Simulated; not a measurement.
## SiH$_{4}$O: geometry relaxation

SiH$_{4}$O, computed with RKS PBE0-D4/def2-TZVP.

Figures and captions count atoms from 1; the log counts them from 0 in places.

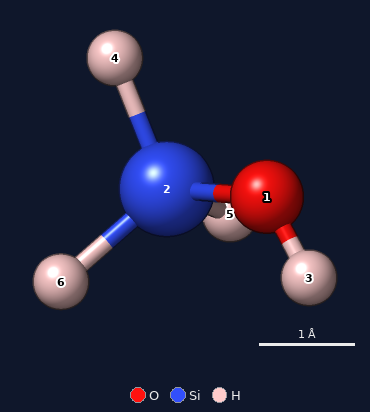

The starting structure (ball-and-stick view, seen at a tilt; atoms are numbered from 1 in the order of the input).

Key numbers

- outcome: converged
- total energy: −9986.2863 eV
- mean-field energy: −9986.2333 eV
- dispersion energy: −0.0530 eV
- SCF solution under orbital rotations: stable
- largest force (length of the vector) at the end: under 0.001 eV/Å
- dipole moment: 1.36 D
- hardware: 4 CPU threads, shared host
- wall time: 7 s (CPU time 7.8 s)
- peak memory: 1.1 GiB

Input
```yaml
crystal:
  periodic: [false, false, false]
  atoms:
    - {symbol: O, position_ang: [0.096629, -1.562958, -0.329976]}
    - {symbol: Si, position_ang: [0.465888, -3.138439, -0.613902]}
    - {symbol: H, position_ang: [-0.508267, -1.102837, -0.947800]}
    - {symbol: H, position_ang: [1.433214, -3.537620, 0.437317]}
    - {symbol: H, position_ang: [-0.734452, -4.015794, -0.536197]}
    - {symbol: H, position_ang: [1.086921, -3.323361, -1.954677]}
basis:
  gaussian: {orbitals: def2-TZVP}
hamiltonian: {xc: pbe0, dispersion: d4}
relax: {f_tol: 0.005, max_steps: 200}
```

Launched with:
```bash
dft run in.yaml --threads 4 --pin off --events-out ev --progress --plain --max-ram 46080MiB --backend cpu
```

Output
```
Functional definition: PBE0
  name "PBE0"
  cite "Adamo & Barone, J. Chem. Phys. 110, 6158 (1999) doi:10.1063/1.478522"
  cite "Perdew, Burke & Ernzerhof, Phys. Rev. Lett. 77, 3865 (1996) doi:10.1103/PhysRevLett.77.3865"
  parent pbe
  parameter a = 0.25
  parameter kappa = 0.804
  parameter beta = 0.06672455060314922
  exchange = (1 - a)*pbe_x(kappa = kappa, mu = beta*pi^2/3) + a*exact_x
  correlation = pbe_c(beta = beta)
595 factors; their error is unknown
mean field evaluation 1: about -9982.2308 eV, gradient 5.0e1 eV
mean field evaluation 2: about -9974.5181 eV, gradient 8.2e1 eV
mean field evaluation 4: about -9986.1787 eV, gradient 1.1e0 eV
mean field evaluation 8: about -9986.2195 eV, gradient 1.7e-1 eV
mean field -9986.21955006 eV, -366.9867995621 hartree, gradient 4.0e-5 eV, S^2 0.000000; 0 other end points of the search recorded, 0 dependent functions left out
the calculation of the forces begins
reference -9986.21957552 eV, -366.9868004977 hartree; 13, 13 occupied and 79, 79 virtual orbitals, 595 factors
relax step   1: F+E_penalty+E_count = -9986.27258078 eV  Δ(F+E_penalty+E_count) = +0.000e0 eV  max|allowed force component| = 6.871e-1 eV/Å  Δτ_max = 0.0000 Å  (22 SCF iters, accepted)
these checks for a lower state are left out or cut short: starts, cluster_reference, orbital_swaps, neighbouring_geometries, increment
595 factors; their error is unknown
mean field evaluation 16: about -9986.1920 eV, gradient 1.2e0 eV
mean field -9986.23231975 eV, -366.9872688395 hartree, gradient 8.1e-6 eV, S^2 0.000000; 0 other end points of the search recorded, 0 dependent functions left out
the calculation of the forces begins
reference -9986.23234513 eV, -366.9872697721 hartree; 13, 13 occupied and 79, 79 virtual orbitals, 595 factors
relax step   2: F+E_penalty+E_count = -9986.28533538 eV  Δ(F+E_penalty+E_count) = -1.275e-2 eV  max|allowed force component| = 2.203e-1 eV/Å  Δτ_max = 0.0165 Å  (27 SCF iters, accepted)
these checks for a lower state are left out or cut short: starts, cluster_reference, orbital_swaps, neighbouring_geometries, increment
595 factors; their error is unknown
mean field -9986.23314821 eV, -366.9872992849 hartree, gradient 8.3e-6 eV, S^2 0.000000; 0 other end points of the search recorded, 0 dependent functions left out
the calculation of the forces begins
reference -9986.23317358 eV, -366.9873002171 hartree; 13, 13 occupied and 79, 79 virtual orbitals, 595 factors
relax step   3: F+E_penalty+E_count = -9986.28615250 eV  Δ(F+E_penalty+E_count) = -8.171e-4 eV  max|allowed force component| = 4.008e-2 eV/Å  Δτ_max = 0.0050 Å  (28 SCF iters, accepted)
these checks for a lower state are left out or cut short: starts, cluster_reference, orbital_swaps, neighbouring_geometries, increment
595 factors; their error is unknown
mean field evaluation 32: about -9986.2332 eV, gradient 1.8e-1 eV
mean field -9986.23327358 eV, -366.9873038919 hartree, gradient 8.4e-6 eV, S^2 0.000000; 0 other end points of the search recorded, 0 dependent functions left out
the calculation of the forces begins
reference -9986.23329896 eV, -366.9873048247 hartree; 13, 13 occupied and 79, 79 virtual orbitals, 595 factors
relax step   4: F+E_penalty+E_count = -9986.28627305 eV  Δ(F+E_penalty+E_count) = -1.206e-4 eV  max|allowed force component| = 8.633e-3 eV/Å  Δτ_max = 0.0117 Å  (27 SCF iters, accepted)
these checks for a lower state are left out or cut short: starts, cluster_reference, orbital_swaps, neighbouring_geometries, increment
595 factors; their error is unknown
mean field -9986.23328603 eV, -366.9873043494 hartree, gradient 8.4e-6 eV, S^2 0.000000; 0 other end points of the search recorded, 0 dependent functions left out
the calculation of the forces begins
reference -9986.23331141 eV, -366.9873052821 hartree; 13, 13 occupied and 79, 79 virtual orbitals, 595 factors
relax step   5: F+E_penalty+E_count = -9986.28628471 eV  Δ(F+E_penalty+E_count) = -1.165e-5 eV  max|allowed force component| = 6.296e-3 eV/Å  Δτ_max = 0.0035 Å  (28 SCF iters, accepted)
these checks for a lower state are left out or cut short: starts, cluster_reference, orbital_swaps, neighbouring_geometries, increment
595 factors; their error is unknown
mean field -9986.23328852 eV, -366.9873044411 hartree, gradient 2.2e-5 eV, S^2 0.000000; 0 other end points of the search recorded, 0 dependent functions left out
the calculation of the forces begins
reference -9986.23331390 eV, -366.9873053738 hartree; 13, 13 occupied and 79, 79 virtual orbitals, 595 factors
relax step   6: F+E_penalty+E_count = -9986.28628740 eV  Δ(F+E_penalty+E_count) = -2.689e-6 eV  max|allowed force component| = 9.999e-5 eV/Å  Δτ_max = 0.0010 Å  (18 SCF iters, accepted)
595 factors; their error is unknown
mean field evaluation 64: about -9986.2333 eV, gradient 2.3e-4 eV
```

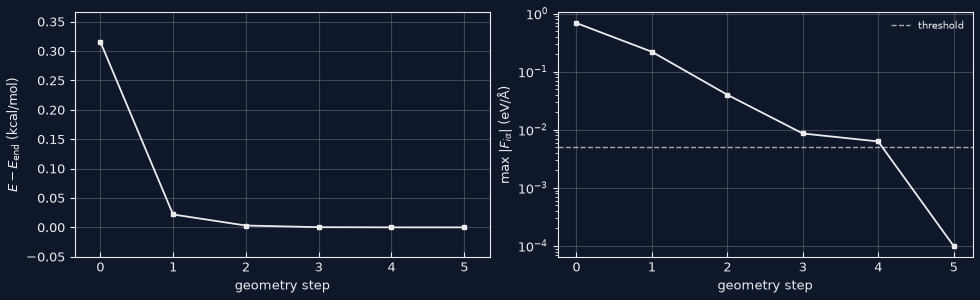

Progress of the relaxation, step by step (the first geometry is step 0 here and step 1 in the log).

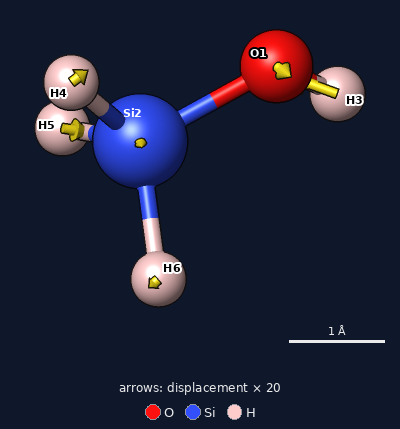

The starting structure with the displacements as yellow arrows, magnified 20 times (ball-and-stick view, seen at a tilt). The two geometries are laid on each other by the best rigid fit. The atom that moves furthest after the best rigid fit is H3 (0.030 Å). By element the largest moves are H 0.030 Å, O 0.012 Å, Si 0.005 Å. Among the contacts that change: O1–H3 0.979 → 0.958 Å, O1–Si2 1.643 → 1.648 Å. The energy falls by 0.32 kcal/mol in 5 geometry steps. Largest force component: 0.69 eV/Å at the start, under 0.0001 eV/Å at the end. (Atoms are counted from 1 in the order of the input.)

```
mean field -9986.23328852 eV, -366.9873044411 hartree, gradient 2.2e-5 eV, S^2 0.000000; 1 other end points of the search recorded, 0 dependent functions left out
the calculation of the forces begins
reference -9986.23331390 eV, -366.9873053738 hartree; 13, 13 occupied and 79, 79 virtual orbitals, 595 factors
Total energy: -9986.28631278 eV, -366.9892530466 hartree
Atom 0 at     0.104240    -1.556074    -0.336381 Å, force     0.000100     0.000020     0.000004 eV/Å
Atom 1 at     0.469538    -3.138215    -0.616981 Å, force     0.000070    -0.000002     0.000090 eV/Å
Atom 2 at    -0.511756    -1.126802    -0.930656 Å, force    -0.000078    -0.000025     0.000055 eV/Å
Atom 3 at     1.429788    -3.527053     0.440612 Å, force    -0.000076     0.000081    -0.000038 eV/Å
Atom 4 at    -0.740403    -4.002941    -0.544289 Å, force    -0.000076    -0.000020    -0.000025 eV/Å
Atom 5 at     1.088526    -3.329924    -1.957539 Å, force     0.000061    -0.000055    -0.000086 eV/Å
Dipole moment:    -0.177709     0.026611    -0.217810 e Å
```

Trajectory as extended XYZ (Å, eV, eV/Å), 6 frames, from step=1 to step=6
```
6
Properties=species:S:1:pos:R:3:forces:R:3 step=1 energy=-9986.27258
O     0.0966   -1.5630   -0.3300   -0.6871   0.6760  -0.6140
Si    0.4659   -3.1384   -0.6139    0.0637  -0.1611  -0.0262
H    -0.5083   -1.1028   -0.9478    0.6826  -0.5698   0.6783
H     1.4332   -3.5376    0.4373   -0.0311   0.0454  -0.0161
H    -0.7345   -4.0158   -0.5362   -0.0138   0.0116  -0.0141
H     1.0869   -3.3234   -1.9547   -0.0143  -0.0021  -0.0078
6
Properties=species:S:1:pos:R:3:forces:R:3 step=2 energy=-9986.28534
O     0.0958   -1.5620   -0.3314   -0.1688   0.2203  -0.1279
Si    0.4670   -3.1388   -0.6149    0.0220  -0.0926  -0.0213
H    -0.5011   -1.1154   -0.9399    0.1586  -0.1415   0.1568
H     1.4317   -3.5273    0.4404   -0.0119   0.0099  -0.0116
H    -0.7366   -4.0123   -0.5417   -0.0029   0.0032   0.0018
H     1.0832   -3.3251   -1.9577    0.0031   0.0007   0.0022
6
Properties=species:S:1:pos:R:3:forces:R:3 step=3 energy=-9986.28615
O     0.0962   -1.5605   -0.3325    0.0108   0.0374   0.0288
Si    0.4667   -3.1391   -0.6161    0.0113  -0.0401  -0.0077
H    -0.5004   -1.1192   -0.9367   -0.0177  -0.0001  -0.0186
H     1.4305   -3.5253    0.4394   -0.0014  -0.0003  -0.0001
H    -0.7380   -4.0110   -0.5416   -0.0001   0.0030  -0.0029
H     1.0850   -3.3259   -1.9579   -0.0028   0.0001   0.0005
6
Properties=species:S:1:pos:R:3:forces:R:3 step=4 energy=-9986.28627
O     0.1025   -1.5565   -0.3341   -0.0058   0.0005  -0.0086
Si    0.4688   -3.1381   -0.6165    0.0064  -0.0060   0.0050
H    -0.5084   -1.1272   -0.9337    0.0010   0.0044   0.0052
H     1.4301   -3.5269    0.4403   -0.0011  -0.0007  -0.0015
H    -0.7400   -4.0045   -0.5437   -0.0002   0.0014  -0.0003
H     1.0870   -3.3278   -1.9577   -0.0003   0.0003   0.0002
6
Properties=species:S:1:pos:R:3:forces:R:3 step=5 energy=-9986.28629
O     0.1036   -1.5563   -0.3361    0.0029  -0.0024   0.0022
Si    0.4696   -3.1384   -0.6166   -0.0063   0.0055  -0.0054
H    -0.5111   -1.1266   -0.9314   -0.0001  -0.0013  -0.0002
H     1.4300   -3.5274    0.4406    0.0016   0.0004   0.0021
H    -0.7403   -4.0031   -0.5440    0.0012  -0.0009   0.0003
H     1.0882   -3.3292   -1.9576    0.0007  -0.0013   0.0010
6
Properties=species:S:1:pos:R:3:forces:R:3 step=6 energy=-9986.28629
O     0.1042   -1.5561   -0.3364    0.0001   0.0000   0.0000
Si    0.4695   -3.1382   -0.6170    0.0001   0.0000   0.0001
H    -0.5118   -1.1268   -0.9307   -0.0001   0.0000   0.0001
H     1.4298   -3.5271    0.4406   -0.0001   0.0001   0.0000
H    -0.7404   -4.0029   -0.5443   -0.0001   0.0000   0.0000
H     1.0885   -3.3299   -1.9575    0.0001  -0.0001  -0.0001
```

Hardware used: 4 threads of AMD EPYC 7R13. The machine was shared with other jobs. The program was a development build.
